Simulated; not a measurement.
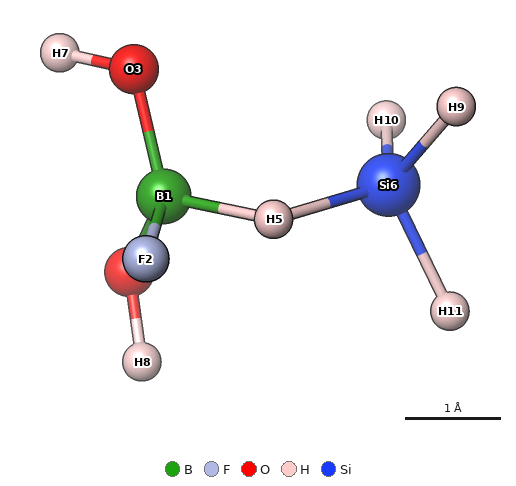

Figure 1. The input geometry (ball-and-stick view, seen on its broad side; atoms are numbered from 1 in the order of the input). Bond lengths as drawn: B–F 1.53 Å, B–H 1.45 Å, B–O 1.38 to 1.39 Å, H–O 0.97 Å and H–Si 1.48 to 1.58 Å.

# Run report: BSiH6O2F, geometry relaxation (part 1 of 3)

BSiH6O2F, computed with RKS PBE0-D4/def2-TZVP.

The geometry is a transition state displaced along its imaginary mode. The reaction was set up to form B1–Si6 and F2–H5 and to break B1–F2 and H5–Si6 (atoms counted from 1 in the order of the input); sticks are drawn by distance alone. Figures and captions count atoms from 1; the log counts them from 0 in places.

## Output
```
Functional definition: PBE0
  name "PBE0"
  cite "Adamo & Barone, J. Chem. Phys. 110, 6158 (1999) doi:10.1063/1.478522"
  cite "Perdew, Burke & Ernzerhof, Phys. Rev. Lett. 77, 3865 (1996) doi:10.1103/PhysRevLett.77.3865"
  parent pbe
  parameter a = 0.25
  parameter kappa = 0.804
  parameter beta = 0.06672455060314922
  exchange = (1 - a)*pbe_x(kappa = kappa, mu = beta*pi^2/3) + a*exact_x
  correlation = pbe_c(beta = beta)
1159 factors; their error is unknown
mean field evaluation 1: about -15449.5523 eV, gradient 6.9e1 eV
mean field evaluation 2: about -15439.6727 eV, gradient 1.0e2 eV
mean field evaluation 4: about -15456.9099 eV, gradient 2.6e0 eV
mean field evaluation 8: about -15456.9226 eV, gradient 3.9e-2 eV
mean field evaluation 16: about -15456.9753 eV, gradient 5.1e-5 eV
mean field -15456.97528675 eV, -568.0333646739 hartree, gradient 5.1e-5 eV, S^2 0.000000; 0 other end points of the search recorded, 0 dependent functions left out
the calculation of the forces begins
reference -15456.97532115 eV, -568.0333659381 hartree; 25, 25 occupied and 172, 172 virtual orbitals, 1159 factors
relax step   1: F+E_penalty+E_count = -15457.14169192 eV  Δ(F+E_penalty+E_count) = +0.000e0 eV  max|allowed force component| = 2.063e0 eV/Å  Δτ_max = 0.0000 Å  (27 SCF iters, accepted)
these checks for a lower state are left out or cut short: starts, cluster_reference, orbital_swaps, neighbouring_geometries, increment
1159 factors; their error is unknown
mean field -15457.54466582 eV, -568.0542889689 hartree, gradient 1.8e-5 eV, S^2 0.000000; 0 other end points of the search recorded, 0 dependent functions left out
[... from here on the field's lines of each further geometry are left out, up to the last ...]
relax step   2: F+E_penalty+E_count = -15457.70996775 eV  Δ(F+E_penalty+E_count) = -5.683e-1 eV  max|allowed force component| = 2.178e0 eV/Å  Δτ_max = 0.1643 Å  (36 SCF iters, accepted)
relax step   3: F+E_penalty+E_count = -15458.25648295 eV  Δ(F+E_penalty+E_count) = -5.465e-1 eV  max|allowed force component| = 2.359e0 eV/Å  Δτ_max = 0.1948 Å  (36 SCF iters, accepted)
relax step   4: F+E_penalty+E_count = -15458.58796778 eV  Δ(F+E_penalty+E_count) = -3.315e-1 eV  max|allowed force component| = 1.376e0 eV/Å  Δτ_max = 0.1963 Å  (30 SCF iters, accepted)
relax step   5: F+E_penalty+E_count = -15458.83952719 eV  Δ(F+E_penalty+E_count) = -2.516e-1 eV  max|allowed force component| = 1.747e0 eV/Å  Δτ_max = 0.1949 Å  (36 SCF iters, accepted)
relax step   6: F+E_penalty+E_count = -15459.03315832 eV  Δ(F+E_penalty+E_count) = -1.936e-1 eV  max|allowed force component| = 1.844e0 eV/Å  Δτ_max = 0.1948 Å  (30 SCF iters, accepted)
relax step   7: F+E_penalty+E_count = -15459.10795738 eV  Δ(F+E_penalty+E_count) = -7.480e-2 eV  max|allowed force component| = 8.886e-1 eV/Å  Δτ_max = 0.1999 Å  (29 SCF iters, accepted)
relax step   8: F+E_penalty+E_count = -15459.15468562 eV  Δ(F+E_penalty+E_count) = -4.673e-2 eV  max|allowed force component| = 4.151e-1 eV/Å  Δτ_max = 0.2000 Å  (30 SCF iters, accepted)
relax step   9: F+E_penalty+E_count = -15459.16041469 eV  Δ(F+E_penalty+E_count) = -5.729e-3 eV  max|allowed force component| = 1.315e-1 eV/Å  Δτ_max = 0.0531 Å  (31 SCF iters, accepted)
relax step  10: F+E_penalty+E_count = -15459.16199018 eV  Δ(F+E_penalty+E_count) = -1.575e-3 eV  max|allowed force component| = 1.122e-1 eV/Å  Δτ_max = 0.0412 Å  (30 SCF iters, accepted)
relax step  11: F+E_penalty+E_count = -15459.16266964 eV  Δ(F+E_penalty+E_count) = -6.795e-4 eV  max|allowed force component| = 3.242e-1 eV/Å  Δτ_max = 0.1952 Å  (29 SCF iters, accepted)
relax step  12: F+E_penalty+E_count = -15459.16600812 eV  Δ(F+E_penalty+E_count) = -3.338e-3 eV  max|allowed force component| = 1.518e-1 eV/Å  Δτ_max = 0.0341 Å  (31 SCF iters, accepted)
relax step  13: F+E_penalty+E_count = -15459.16717622 eV  Δ(F+E_penalty+E_count) = -1.168e-3 eV  max|allowed force component| = 6.777e-2 eV/Å  Δτ_max = 0.0559 Å  (30 SCF iters, accepted)
relax step  14: F+E_penalty+E_count = -15459.16936228 eV  Δ(F+E_penalty+E_count) = -2.186e-3 eV  max|allowed force component| = 1.180e-1 eV/Å  Δτ_max = 0.1096 Å  (28 SCF iters, accepted)
relax step  15: F+E_penalty+E_count = -15459.17039415 eV  Δ(F+E_penalty+E_count) = -1.032e-3 eV  max|allowed force component| = 2.027e-1 eV/Å  Δτ_max = 0.0759 Å  (30 SCF iters, accepted)
relax step  16: F+E_penalty+E_count = -15459.17217876 eV  Δ(F+E_penalty+E_count) = -1.785e-3 eV  max|allowed force component| = 1.732e-1 eV/Å  Δτ_max = 0.0500 Å  (30 SCF iters, accepted)
relax step  17: F+E_penalty+E_count = -15459.17512566 eV  Δ(F+E_penalty+E_count) = -2.947e-3 eV  max|allowed force component| = 1.092e-1 eV/Å  Δτ_max = 0.0947 Å  (30 SCF iters, accepted)
relax step  18: F+E_penalty+E_count = -15459.17640983 eV  Δ(F+E_penalty+E_count) = -1.284e-3 eV  max|allowed force component| = 1.990e-1 eV/Å  Δτ_max = 0.1110 Å  (28 SCF iters, accepted)
relax step  19: F+E_penalty+E_count = -15459.17915588 eV  Δ(F+E_penalty+E_count) = -2.746e-3 eV  max|allowed force component| = 1.134e-1 eV/Å  Δτ_max = 0.0346 Å  (30 SCF iters, accepted)
relax step  20: F+E_penalty+E_count = -15459.18194634 eV  Δ(F+E_penalty+E_count) = -2.790e-3 eV  max|allowed force component| = 1.170e-1 eV/Å  Δτ_max = 0.0883 Å  (30 SCF iters, accepted)
relax step  21: F+E_penalty+E_count = -15459.18300572 eV  Δ(F+E_penalty+E_count) = -1.059e-3 eV  max|allowed force component| = 2.784e-1 eV/Å  Δτ_max = 0.1525 Å  (28 SCF iters, accepted)
relax step  22: F+E_penalty+E_count = -15459.18586408 eV  Δ(F+E_penalty+E_count) = -2.858e-3 eV  max|allowed force component| = 8.284e-2 eV/Å  Δτ_max = 0.0287 Å  (31 SCF iters, accepted)
relax step  23: F+E_penalty+E_count = -15459.18751929 eV  Δ(F+E_penalty+E_count) = -1.655e-3 eV  max|allowed force component| = 7.044e-2 eV/Å  Δτ_max = 0.0850 Å  (30 SCF iters, accepted)
relax step  24: F+E_penalty+E_count = -15459.18464582 eV  Δ(F+E_penalty+E_count) = +2.873e-3 eV  max|allowed force component| = 4.269e-1 eV/Å  Δτ_max = 0.1952 Å  (29 SCF iters, rejected (line search))
relax step  25: F+E_penalty+E_count = -15459.18725236 eV  Δ(F+E_penalty+E_count) = +2.669e-4 eV  max|allowed force component| = 1.156e-1 eV/Å  Δτ_max = 0.0391 Å  (30 SCF iters, rejected (line search))
relax step  26: F+E_penalty+E_count = -15459.18814171 eV  Δ(F+E_penalty+E_count) = -6.224e-4 eV  max|allowed force component| = 2.771e-2 eV/Å  Δτ_max = 0.0192 Å  (31 SCF iters, accepted)
relax step  27: F+E_penalty+E_count = -15459.18972471 eV  Δ(F+E_penalty+E_count) = -1.583e-3 eV  max|allowed force component| = 8.489e-2 eV/Å  Δτ_max = 0.0976 Å  (30 SCF iters, accepted)
relax step  28: F+E_penalty+E_count = -15459.19003754 eV  Δ(F+E_penalty+E_count) = -3.128e-4 eV  max|allowed force component| = 2.966e-1 eV/Å  Δτ_max = 0.1466 Å  (28 SCF iters, accepted)
relax step  29: F+E_penalty+E_count = -15459.19295179 eV  Δ(F+E_penalty+E_count) = -2.914e-3 eV  max|allowed force component| = 1.084e-1 eV/Å  Δτ_max = 0.0470 Å  (30 SCF iters, accepted)
relax step  30: F+E_penalty+E_count = -15459.19389291 eV  Δ(F+E_penalty+E_count) = -9.411e-4 eV  max|allowed force component| = 3.657e-2 eV/Å  Δτ_max = 0.0382 Å  (30 SCF iters, accepted)
relax step  31: F+E_penalty+E_count = -15459.19486579 eV  Δ(F+E_penalty+E_count) = -9.729e-4 eV  max|allowed force component| = 1.021e-1 eV/Å  Δτ_max = 0.0988 Å  (30 SCF iters, accepted)
relax step  32: F+E_penalty+E_count = -15459.19436204 eV  Δ(F+E_penalty+E_count) = +5.038e-4 eV  max|allowed force component| = 2.786e-1 eV/Å  Δτ_max = 0.1508 Å  (28 SCF iters, rejected (line search))
relax step  33: F+E_penalty+E_count = -15459.19531355 eV  Δ(F+E_penalty+E_count) = -4.478e-4 eV  max|allowed force component| = 7.206e-2 eV/Å  Δτ_max = 0.0250 Å  (31 SCF iters, accepted)
relax step  34: F+E_penalty+E_count = -15459.19592789 eV  Δ(F+E_penalty+E_count) = -6.143e-4 eV  max|allowed force component| = 4.715e-2 eV/Å  Δτ_max = 0.0478 Å  (30 SCF iters, accepted)
relax step  35: F+E_penalty+E_count = -15459.19649036 eV  Δ(F+E_penalty+E_count) = -5.625e-4 eV  max|allowed force component| = 8.536e-2 eV/Å  Δτ_max = 0.0734 Å  (30 SCF iters, accepted)
relax step  36: F+E_penalty+E_count = -15459.19676947 eV  Δ(F+E_penalty+E_count) = -2.791e-4 eV  max|allowed force component| = 8.584e-2 eV/Å  Δτ_max = 0.0351 Å  (31 SCF iters, accepted)
relax step  37: F+E_penalty+E_count = -15459.19699701 eV  Δ(F+E_penalty+E_count) = -2.275e-4 eV  max|allowed force component| = 8.685e-2 eV/Å  Δτ_max = 0.0364 Å  (30 SCF iters, accepted)
relax step  38: F+E_penalty+E_count = -15459.19720681 eV  Δ(F+E_penalty+E_count) = -2.098e-4 eV  max|allowed force component| = 7.687e-2 eV/Å  Δτ_max = 0.0362 Å  (30 SCF iters, accepted)
relax step  39: F+E_penalty+E_count = -15459.19735534 eV  Δ(F+E_penalty+E_count) = -1.485e-4 eV  max|allowed force component| = 4.330e-2 eV/Å  Δτ_max = 0.0331 Å  (30 SCF iters, accepted)
relax step  40: F+E_penalty+E_count = -15459.19744948 eV  Δ(F+E_penalty+E_count) = -9.414e-5 eV  max|allowed force component| = 4.293e-2 eV/Å  Δτ_max = 0.0324 Å  (30 SCF iters, accepted)
relax step  41: F+E_penalty+E_count = -15459.19752033 eV  Δ(F+E_penalty+E_count) = -7.085e-5 eV  max|allowed force component| = 2.368e-2 eV/Å  Δτ_max = 0.0122 Å  (31 SCF iters, accepted)
relax step  42: F+E_penalty+E_count = -15459.19756647 eV  Δ(F+E_penalty+E_count) = -4.614e-5 eV  max|allowed force component| = 1.700e-2 eV/Å  Δτ_max = 0.0102 Å  (31 SCF iters, accepted)
relax step  43: F+E_penalty+E_count = -15459.19758249 eV  Δ(F+E_penalty+E_count) = -1.601e-5 eV  max|allowed force component| = 1.212e-2 eV/Å  Δτ_max = 0.0094 Å  (32 SCF iters, accepted)
relax step  44: F+E_penalty+E_count = -15459.19759278 eV  Δ(F+E_penalty+E_count) = -1.029e-5 eV  max|allowed force component| = 8.074e-3 eV/Å  Δτ_max = 0.0109 Å  (31 SCF iters, accepted)
the calculation of the forces begins
reference -15459.05567567 eV, -568.1098175567 hartree; 25, 25 occupied and 172, 172 virtual orbitals, 1159 factors
relax step  45: F+E_penalty+E_count = -15459.19759628 eV  Δ(F+E_penalty+E_count) = -3.498e-6 eV  max|allowed force component| = 4.676e-3 eV/Å  Δτ_max = 0.0064 Å  (31 SCF iters, accepted)
```

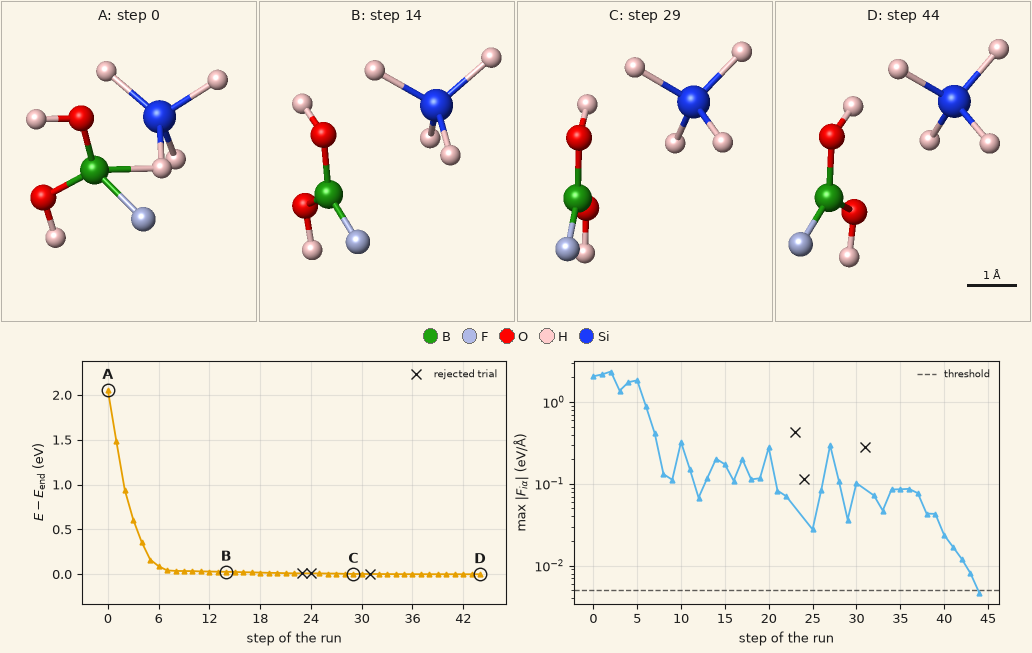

Figure 2. Frames of the relaxation (ball-and-stick view, seen at a tilt) above the curves, on which the letters mark them (the first geometry is step 0 here and step 1 in the log).

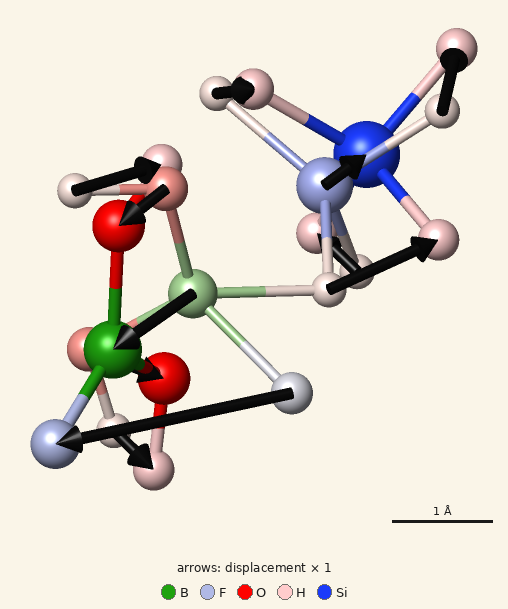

Figure 3. Start (faint) and end (solid) with the displacements as black arrows, at true length (ball-and-stick view, seen at a tilt). The two geometries are laid on each other by the best rigid fit. After 44 geometry steps the energy has fallen by 2.056 eV. The largest force component goes from 2.1 to 0.0047 eV/Å. The line search rejected the trial steps at points 23, 24, 31 (counted from 0) and went back. F2 moves most after the best rigid fit: 2.55 Å. By element the largest moves are F 2.55 Å, H 1.32 Å, B 1.13 Å, O 0.81 Å, Si 0.57 Å. Distances before and after: B1–H5 1.446 → 3.758 Å, B1–F2 1.525 → 1.333 Å, H5–Si6 1.583 → 1.482 Å, B1–O4 1.391 → 1.363 Å. Among the angles that change: H5–Si6–H10 128.9° → 109.5°, H5–Si6–H9 95.2° → 109.4°, H5–Si6–H11 100.9° → 110.9°. (Atoms are counted from 1 in the order of the input.)

```
1159 factors; their error is unknown
mean field -15459.05563881 eV, -568.1098162020 hartree, gradient 7.7e-5 eV, S^2 0.000000; 1 other end points of the search recorded, 0 dependent functions left out
the calculation of the forces begins
reference -15459.05567567 eV, -568.1098175567 hartree; 25, 25 occupied and 172, 172 virtual orbitals, 1159 factors
Total energy: -15459.19763314 eV, -568.1150343974 hartree
Atom 0 at    -0.195529     1.980198    -0.187162 Å, force    -0.000830    -0.004676     0.000551 eV/Å
Atom 1 at     0.077524     3.283995    -0.227378 Å, force     0.000150     0.000689     0.000055 eV/Å
Atom 2 at    -1.083858     1.486375    -1.074839 Å, force     0.002554     0.002149     0.002243 eV/Å
Atom 3 at     0.416057     1.179978     0.731779 Å, force    -0.002843     0.003673    -0.003367 eV/Å
Atom 4 at     1.295822    -1.427403    -0.721506 Å, force     0.000026     0.000365     0.000109 eV/Å
Atom 5 at     0.207742    -2.019804     0.092239 Å, force     0.000373    -0.000081    -0.000130 eV/Å
Atom 6 at    -1.217205     0.539398    -0.970482 Å, force    -0.000323    -0.001434    -0.000321 eV/Å
Atom 7 at     1.026232     1.655403     1.299960 Å, force     0.001422    -0.000397     0.000762 eV/Å
Atom 8 at     0.068341    -3.460404    -0.242240 Å, force    -0.000342    -0.000189    -0.000153 eV/Å
Atom 9 at    -1.081116    -1.350579    -0.239371 Å, force    -0.000017    -0.000195     0.000106 eV/Å
Atom 10 at     0.485991    -1.867157     1.539001 Å, force    -0.000171     0.000096     0.000144 eV/Å
Dipole moment:     0.201152    -0.275587     0.283116 e Å
```

## Trajectory as extended XYZ (Å, eV, eV/Å), 45 frames, from step=1 to step=45
```
11
Properties=species:S:1:pos:R:3:forces:R:3 step=1 energy=-15457.14169
B    -0.0717    0.8658   -0.2223    1.4366   2.0632  -0.8224
F     1.2994    1.2287   -0.7830   -1.1852   0.9676   0.4787
O    -1.0816    0.8478   -1.1568   -0.1478   0.1811   0.1074
O    -0.3417    1.3901    1.0372    0.6408  -0.6498  -0.0876
H     0.8890   -0.1845   -0.4777   -0.9626  -1.3062   0.6942
Si    0.1963   -1.4622    0.1495    0.3149  -0.8667   0.0594
H    -1.7289    1.5545   -1.0008    0.2895  -0.5300   0.0398
H     0.4527    1.4924    1.5836   -0.3643   0.0639  -0.3271
H     0.4499   -2.3353   -1.0133   -0.0285  -0.2417  -0.0377
H    -1.1960   -1.6256    0.6233    0.0175   0.3296  -0.1028
H     1.1324   -1.7718    1.2603   -0.0110  -0.0110  -0.0018
11
Properties=species:S:1:pos:R:3:forces:R:3 step=2 energy=-15457.70997
B    -0.0180    0.9665   -0.2556    1.3441   1.6688  -0.4732
F     1.3161    1.3729   -0.7632   -1.7300   0.5971   0.5823
O    -1.0371    0.8452   -1.1734   -0.5421   0.7603   0.2227
O    -0.3207    1.3267    1.0542    0.6448  -0.2060  -0.3264
H     0.8533   -0.1698   -0.4355   -0.5439  -2.1777   0.5632
Si    0.2117   -1.5098    0.1245    0.2357  -0.0100  -0.1024
H    -1.8012    1.4176   -0.9459    0.7705  -0.7440  -0.1338
H     0.4771    1.5357    1.5631   -0.3705  -0.0109  -0.2501
H     0.4233   -2.4644   -0.9941   -0.0340   0.0223   0.0513
H    -1.2122   -1.4908    0.5603    0.2677   0.1227  -0.1198
H     1.1077   -1.8299    1.2656   -0.0424  -0.0228  -0.0138
11
Properties=species:S:1:pos:R:3:forces:R:3 step=3 energy=-15458.25648
B     0.0550    1.0697   -0.3040   -2.3589   0.7829   1.0681
F     1.2051    1.5280   -0.7236    1.9553   1.0514  -0.8719
O    -0.9772    0.8962   -1.2049   -1.1018   0.7371   0.1782
O    -0.2831    1.2969    1.0342    0.3854  -0.1354  -0.1406
H     0.7894   -0.2657   -0.3912   -0.0158  -1.6335   0.2119
Si    0.2181   -1.5835    0.1325    0.0161   0.3521  -0.1231
H    -1.8081    1.3432   -0.9094    1.1870  -0.8261  -0.2671
H     0.4959    1.5651    1.5388   -0.3034  -0.0189  -0.1050
H     0.4126   -2.5315   -0.9940   -0.0400  -0.0622   0.1214
H    -1.2113   -1.4432    0.5367    0.3265  -0.0859  -0.0971
H     1.1035   -1.8752    1.2848   -0.0505  -0.1617   0.0252
11
Properties=species:S:1:pos:R:3:forces:R:3 step=4 energy=-15458.58797
B     0.0600    1.1880   -0.3261   -0.5991   1.3758   0.3748
F     1.2451    1.7178   -0.7535   -0.6772  -0.6161   0.1932
O    -0.9615    0.9787   -1.2312   -0.5312   0.6207   0.4481
O    -0.2748    1.3088    1.0265    0.5284  -0.0567  -0.6815
H     0.7651   -0.3600   -0.3846    0.2180  -0.5566  -0.0295
Si    0.2217   -1.6493    0.1420    0.1333   0.1038  -0.0854
H    -1.8292    1.2793   -0.8747    1.1113  -0.5807  -0.3119
H     0.4881    1.6033    1.5354   -0.1524   0.0091   0.0049
H     0.3972   -2.6169   -0.9667   -0.0412  -0.1116   0.0730
H    -1.1962   -1.4800    0.5292    0.0624  -0.0631  -0.0176
H     1.0845   -1.9698    1.3038   -0.0523  -0.1246   0.0320
11
Properties=species:S:1:pos:R:3:forces:R:3 step=5 energy=-15458.83953
B     0.0345    1.3805   -0.3424   -1.0781   0.0327   0.8348
F     1.2426    1.7769   -0.7495   -0.2318  -0.1046  -0.0601
O    -0.9545    1.0924   -1.2561   -1.0246   0.8369   1.0190
O    -0.2729    1.3662    1.0248    0.4199   0.2657  -1.1978
H     0.7771   -0.4506   -0.3922    0.3131  -0.2108  -0.1232
Si    0.2516   -1.7169    0.1366    0.0317  -0.0736  -0.0072
H    -1.8625    1.2179   -0.8531    1.7474  -0.4487  -0.6638
H     0.4890    1.6489    1.5382   -0.0599   0.0030   0.0851
H     0.3889   -2.7311   -0.9358   -0.0281  -0.1065   0.0521
H    -1.1643   -1.5114    0.5084   -0.0520  -0.0966   0.0290
H     1.0705   -2.0727    1.3210   -0.0375  -0.0975   0.0319
```

The PBE0-D4/def2-TZVP run behind this (11 atoms in its input) took 72 s (wall time) on 8 threads of Arm Neoverse V1. Command: `dft run in.yaml --threads 8 --pin off --events-out ev --progress --plain --max-ram 19148MiB`. The host was shared with other jobs. The program was a development build.
